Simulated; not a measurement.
Consider Sr2CuO3.

Input

```
crystal:
  lattice:
    - [3.499, 0.0, 0.0]
    - [0.0, 7.828, 0.0]
    - [1.7495, 1.957, 6.3545]
  atoms:
    - { symbol: Sr, position: [0.3524, 0.4262, 0.2952] }
    - { symbol: Sr, position: [0.3524, 0.9262, 0.2952] }
    - { symbol: Sr, position: [0.6476, 0.0738, 0.7048] }
    - { symbol: Sr, position: [0.6476, 0.5738, 0.7048] }
    - { symbol: Cu, position: [0.0, 0.25, 0.0], spin: 1.0 }
    - { symbol: Cu, position: [0.0, 0.75, 0.0], spin: 1.0 }
    - { symbol: O, position: [0.154, 0.327, 0.692] }
    - { symbol: O, position: [0.154, 0.827, 0.692] }
    - { symbol: O, position: [0.846, 0.173, 0.308] }
    - { symbol: O, position: [0.846, 0.673, 0.308] }
    - { symbol: O, position: [0.0, 0.0, 0.0] }
    - { symbol: O, position: [0.0, 0.5, 0.0] }
magnetization:
  spin_polarized: true
  initial_magnetization: 2
  spin_locking: { lock_magnetization: hard }
scf:
  occupations: { method: gaussian, width: 0.02 }
output:
  forces: true
  stress: true
  eigenvalues: true
  populations: true
  write_density: true
  write_potential: true
  elf: true
  volumetric_format: npy
hamiltonian:
  xc: { exchange: pbe, correlation: pbe, exx: { coeff: 0.15 } }
kpoints:
  mp_grid: { grid: [5, 3, 3] }
```

Run with:

```sh
dft run input.yaml --threads 16 --pin off --max-ram 32768MiB --backend cpu --events-out ev --progress --plain --runs-dir out
```

Space group Immm; spin-polarised.

The calculation used an electronic-structure code, DFT PBE0-type hybrid with exact-exchange share 0.15, scalar-relativistic, plane waves, PAW.

What will maps of the valence pseudo-density, electron localisation function and spin density show?

Cu–O (1.96 Å): ρ at the midpoint is about 0.64 e/Å³; the ELF peaks at about 0.80 in the valence shell of O, 0.6 Å from its nucleus, and is about 0.20 at the midpoint; no shared electron pair shows on this line.
The spin density sits on Cu: +0.6 μB (×2) in one cell of 12 atoms, with smaller moments on O (up to +0.15 μB): parallel moments (a ferromagnetic arrangement) in this solution. The cell of the calculation (12 atoms) carries 2.0 μB of net spin moment.

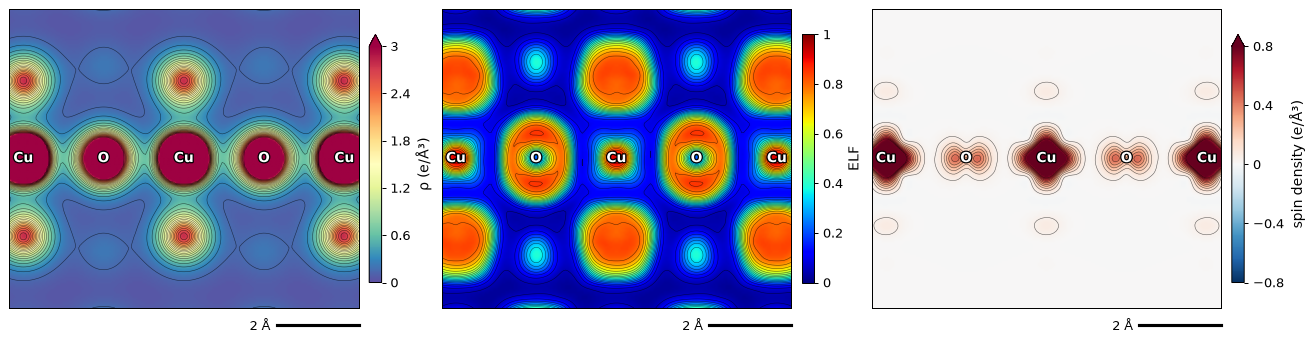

Computed valence pseudo-density, electron localisation function and spin density on the (101) plane of the calculation cell, in this order. Atoms just off the plane (O, 0.5 Å away) can leave unmarked features too.

In a PAW calculation such maps are meaningful between the atoms, not at the nuclei.

Cost: the run behind this (12 atoms in its input) needed 74 s on 16 threads of Intel Xeon 6975P-C (Granite Rapids), with a peak memory of 5.7 GiB. The host was shared, and the program was a development build.
